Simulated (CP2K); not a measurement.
# CH3F (fluoromethane) at B3LYP/def2-TZVPP

What is the energy change on altering one bond length of CH3F (fluoromethane) at B3LYP/def2-TZVPP? 

Program for the calculation: CP2K 2026.2.

2 further runs of the same task are left out: 2 that didn't finish.

**Experimental background.**

NIST CCCBDB quotes, for the gas: dipole moment 1.85 D.

How close the calculation comes is told below.

## Step 1: The system as given

CH3F: 5 atoms, total charge 0, spin state singlet. As SMILES, `CF`. The coordinates come from a PBE0-D4/def2-TZVP relaxation.

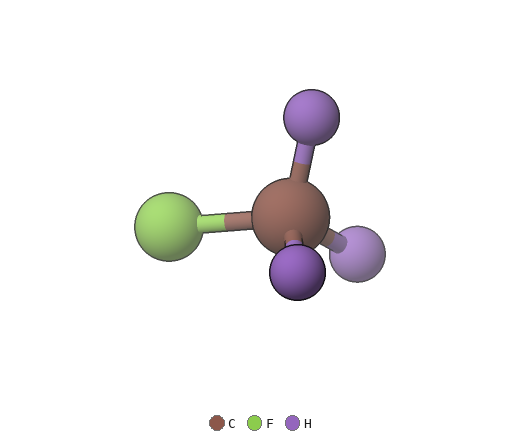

The structure, seen from a chosen angle (carbon brown, fluorine green, hydrogen purple).

## Step 2: The energy at B3LYP/def2-TZVPP

The input, molecule.xyz:

```xyz
5

C     -0.050700     0.032900     0.007800
F      1.094100    -0.710500    -0.168600
H     -0.918700    -0.626900    -0.058000
H     -0.104800     0.796000    -0.772000
H     -0.019800     0.508500     0.990700
```

The input, job.inp:

```
&GLOBAL
  PROJECT_NAME job
  RUN_TYPE ENERGY
  PRINT_LEVEL MEDIUM
&END

&FORCE_EVAL
  METHOD QUICKSTEP
  &DFT
    BASIS_SET_FILE_NAME ./def2_tzvpp.basis
    POTENTIAL_FILE_NAME POTENTIAL
    CHARGE 0
    MULTIPLICITY 1
    &QS
      METHOD GAPW
      EPS_DEFAULT 1.0E-10
    &END
    &MGRID
      CUTOFF 280
      REL_CUTOFF 50
      NGRIDS 4
    &END
    &POISSON
      PERIODIC NONE
      POISSON_SOLVER MULTIPOLE
    &END
    &SCF
      SCF_GUESS ATOMIC
      EPS_SCF 1.0E-07
      MAX_SCF 150
      ADDED_MOS 10
      &DIAGONALIZATION
        ALGORITHM STANDARD
      &END
      &MIXING
        METHOD DIRECT_P_MIXING
        ALPHA 0.4
      &END
    &END
    &XC
      &XC_FUNCTIONAL
        &HYB_GGA_XC_B3LYP
        &END
      &END
      &HF
        FRACTION 0.2
        &SCREENING
          EPS_SCHWARZ 1.0E-10
          SCREEN_ON_INITIAL_P F
        &END
        &INTERACTION_POTENTIAL
          POTENTIAL_TYPE COULOMB
        &END
        &MEMORY
          MAX_MEMORY 1050
        &END
      &END
    &END
    # extra output
    &PRINT
      &MOMENTS
        PERIODIC F
        REFERENCE COM
        MAX_MOMENT 1
      &END
      &MO ON
        ENERGIES T
        OCCUPATION_NUMBERS T
        NDIGITS 6
        &EACH
          QS_SCF 0
        &END
        ADD_LAST NUMERIC
      &END
      &LOWDIN ON
      &END
      &HIRSHFELD OFF
      &END
    &END
  &END
  # atoms, cell and kinds
  &SUBSYS
    # box in angstrom
    &CELL
      ABC [angstrom] 9 8.5 8.8
      PERIODIC NONE
    &END
    &TOPOLOGY
      COORD_FILE_NAME molecule.xyz
      COORD_FILE_FORMAT XYZ
      &CENTER_COORDINATES
      &END
    &END
    &KIND C
      BASIS_SET def2-TZVPP
      POTENTIAL ALL
      LEBEDEV_GRID 194
      RADIAL_GRID 100
    &END
    &KIND F
      BASIS_SET def2-TZVPP
      POTENTIAL ALL
      LEBEDEV_GRID 194
      RADIAL_GRID 100
    &END
    &KIND H
      BASIS_SET def2-TZVPP
      POTENTIAL ALL
      LEBEDEV_GRID 194
      RADIAL_GRID 100
    &END
  &END
&END
```

Command:

```
$ OMP_NUM_THREADS=1 cp2k.psmp -i job.inp > job.out 2>&1
```

What it wrote:

```text
CP2K| version string:                                       CP2K version 2026.2
[...]
 GLOBAL| Method name                                                        CP2K
[...]
 GLOBAL| Run type                                                         ENERGY
[...]
 DFT| Spin restricted Kohn-Sham (RKS) calculation                            RKS
 DFT| Multiplicity                                                             1
[...]
 DFT| Charge                                                                   0
[...]
 FUNCTIONAL| HYB_GGA_XC_B3LYP:
[...]
 QS| Method:                                                                GAPW
[...]
 QS| Density cutoff [a.u.]:                                                140.0
[...]
 QS| Relative density cutoff [a.u.]:                                        25.0
[...]
                             - Atoms:                                          5
[...]
                             - Spherical basis functions:                    104
[...]
 Number of electrons:                                                         18
[...]
     1 P_Mix/Diag. 0.40E+00    5.8     0.31944486      -139.9304021921 -1.40E+02
[...]
    13 DIIS/Diag.  0.44E-07    1.3     9.5993E-09      -139.8081061160 -1.51E-12
  *** SCF run converged in    13 steps ***
[...]
  Overlap energy of the core charge distribution:               0.00000248322021
  Self energy of the core charge distribution:               -137.90755818045756
  Core Hamiltonian energy:                                    -10.34224769441972
  Hartree energy:                                              34.64027003680308
  Exchange-correlation energy:                                 -5.48682891080356
  Hartree-Fock Exchange energy:                                -3.25924588383454
[...]
                     Mulliken Population Analysis
 #  Atom  Element  Kind  Atomic population                           Net charge
       1     C        1          6.053763                             -0.053763
       2     F        2          9.259757                             -0.259757
       3     H        3          0.895061                              0.104939
       4     H        3          0.895693                              0.104307
       5     H        3          0.895726                              0.104274
 # Total charge                             18.000000                  0.000000
[...]
  Dipole moment [Debye]
    X= -0.1493580E+01 Y=  0.9706855E+00 Z=  0.2308497E+00  Total=      1.7961915
 ENERGY| Total FORCE_EVAL ( QS ) energy [hartree]           -139.808106116038971
[...]
```

Run time: 23 s. Hardware: 1 thread of Arm Neoverse V1, shared host; peak memory 0.53 GiB.

## Step 3: The distorted shape at the same level

The input, job.inp:

```
&GLOBAL
   PROJECT_NAME job
   RUN_TYPE ENERGY
   PRINT_LEVEL MEDIUM
&END

&FORCE_EVAL
   METHOD Quickstep
   &DFT
      BASIS_SET_FILE_NAME ./def2_tzvpp.basis
      POTENTIAL_FILE_NAME POTENTIAL
      ! Quickstep
      &QS
         METHOD GAPW
         EPS_DEFAULT 1.0E-10
      &END
      &MGRID
         CUTOFF 280
         REL_CUTOFF 50
         NGRIDS 4
      &END
      &POISSON
         PERIODIC NONE
         POISSON_SOLVER MULTIPOLE
      &END
      ! SCF settings
      &SCF
         SCF_GUESS ATOMIC
         EPS_SCF 1.0E-07
         MAX_SCF 80
         ADDED_MOS 5
         &DIAGONALIZATION
            ALGORITHM STANDARD
         &END
         &MIXING
            METHOD DIRECT_P_MIXING
            ALPHA 0.4
         &END
      &END
      &XC
         &XC_FUNCTIONAL
            &HYB_GGA_XC_B3LYP
            &END
         &END
         ! exact exchange
         &HF
            FRACTION 0.2
            &SCREENING
               EPS_SCHWARZ 1.0E-10
            &END
            &MEMORY
               MAX_MEMORY 1050
            &END
         &END
      &END
      &PRINT
         &MOMENTS
            PERIODIC F
            REFERENCE COM
            MAX_MOMENT 1
         &END
         &MO ON
            ENERGIES T
            OCCUPATION_NUMBERS T
            NDIGITS 6
            &EACH
               QS_SCF 0
            &END
            ADD_LAST NUMERIC
         &END
         &LOWDIN ON
         &END
         &HIRSHFELD OFF
         &END
      &END
   &END
   &SUBSYS
      &CELL
         ABC 9 8.7 9
         PERIODIC NONE
      &END
      &COORD
         C     -0.034471    -0.196017     0.241726
         F      1.110329    -0.939417     0.065326
         H     -0.902471    -0.855817     0.175926
         H     -0.104800     0.796000    -0.772000
         H     -0.003571     0.279583     1.224626
      &END
      &TOPOLOGY
         &CENTER_COORDINATES
         &END
      &END
      &KIND C
         BASIS_SET def2-TZVPP
         POTENTIAL ALL
         LEBEDEV_GRID 194
         RADIAL_GRID 100
      &END
      &KIND F
         BASIS_SET def2-TZVPP
         POTENTIAL ALL
         LEBEDEV_GRID 194
         RADIAL_GRID 100
      &END
      &KIND H
         BASIS_SET def2-TZVPP
         POTENTIAL ALL
         LEBEDEV_GRID 194
         RADIAL_GRID 100
      &END
   &END
&END
```

Command:

```
$ OMP_NUM_THREADS=1 cp2k.psmp -i job.inp -o job.out
```

What it wrote:

```text
CP2K| version string:                                       CP2K version 2026.2
[...]
 GLOBAL| Method name                                                        CP2K
[...]
 GLOBAL| Run type                                                         ENERGY
[...]
 DFT| Spin restricted Kohn-Sham (RKS) calculation                            RKS
 DFT| Multiplicity                                                             1
[...]
 DFT| Charge                                                                   0
[...]
 FUNCTIONAL| HYB_GGA_XC_B3LYP:
[...]
 QS| Method:                                                                GAPW
[...]
 QS| Density cutoff [a.u.]:                                                140.0
[...]
 QS| Relative density cutoff [a.u.]:                                        25.0
[...]
                             - Atoms:                                          5
[...]
                             - Spherical basis functions:                    104
[...]
 Number of electrons:                                                         18
[...]
     1 P_Mix/Diag. 0.40E+00    5.7     0.28604662      -139.8228002237 -1.40E+02
[...]
    13 DIIS/Diag.  0.67E-07    1.3     0.00000004      -139.7715112940 -1.11E-12
  *** SCF run converged in    13 steps ***
[...]
  Overlap energy of the core charge distribution:               0.00000165847355
  Self energy of the core charge distribution:               -137.90755818045756
  Core Hamiltonian energy:                                    -10.59418210071161
  Hartree energy:                                              34.85855480812141
  Exchange-correlation energy:                                 -5.41353413327097
  Hartree-Fock Exchange energy:                                -3.23745669127065
[...]
                     Mulliken Population Analysis
 #  Atom  Element  Kind  Atomic population                           Net charge
       1     C        1          6.039432                             -0.039432
       2     F        2          9.239552                             -0.239552
       3     H        3          0.877305                              0.122695
       4     H        3          0.965718                              0.034282
       5     H        3          0.877994                              0.122006
 # Total charge                             18.000000                 -0.000000
[...]
  Dipole moment [Debye]
    X= -0.1414879E+01 Y=  0.6949649E+00 Z=  0.4616450E+00  Total=      1.6425516
 ENERGY| Total FORCE_EVAL ( QS ) energy [hartree]           -139.771511294038106
[...]
```

Wall time 23 s (1 thread of Arm Neoverse V1, shared host); peak memory 0.54 GiB.

## Step 4: Results

At B3LYP/def2-TZVPP:

| quantity | value |
| --- | --- |
| first shape: total energy | -139.80811 Eh |
| first shape: dipole moment | 1.80 D |
| first shape: HOMO energy | -9.56 eV |
| first shape: LUMO energy | 1.29 eV |
| first shape: HOMO–LUMO gap | 10.85 eV |
| distorted shape: total energy | -139.77151 Eh |
| distorted shape: dipole moment | 1.64 D |
| distorted shape: HOMO energy | -9.03 eV |
| distorted shape: LUMO energy | 0.35 eV |
| distorted shape: HOMO–LUMO gap | 9.38 eV |
| energy change with the C1–H4 bond stretched from 1.092 to 1.420 Å | 0.996 eV |

What this shows: With the C1–H4 bond stretched from 1.092 to 1.420 Å the energy rises by 1.00 eV (23.0 kcal/mol). The first shape isn't relaxed at this level, so the change isn't measured from a minimum. Experiment gives 1.85 D for the dipole moment (NIST CCCBDB), so the computed value is 0.05 D (2.9 %) too low.
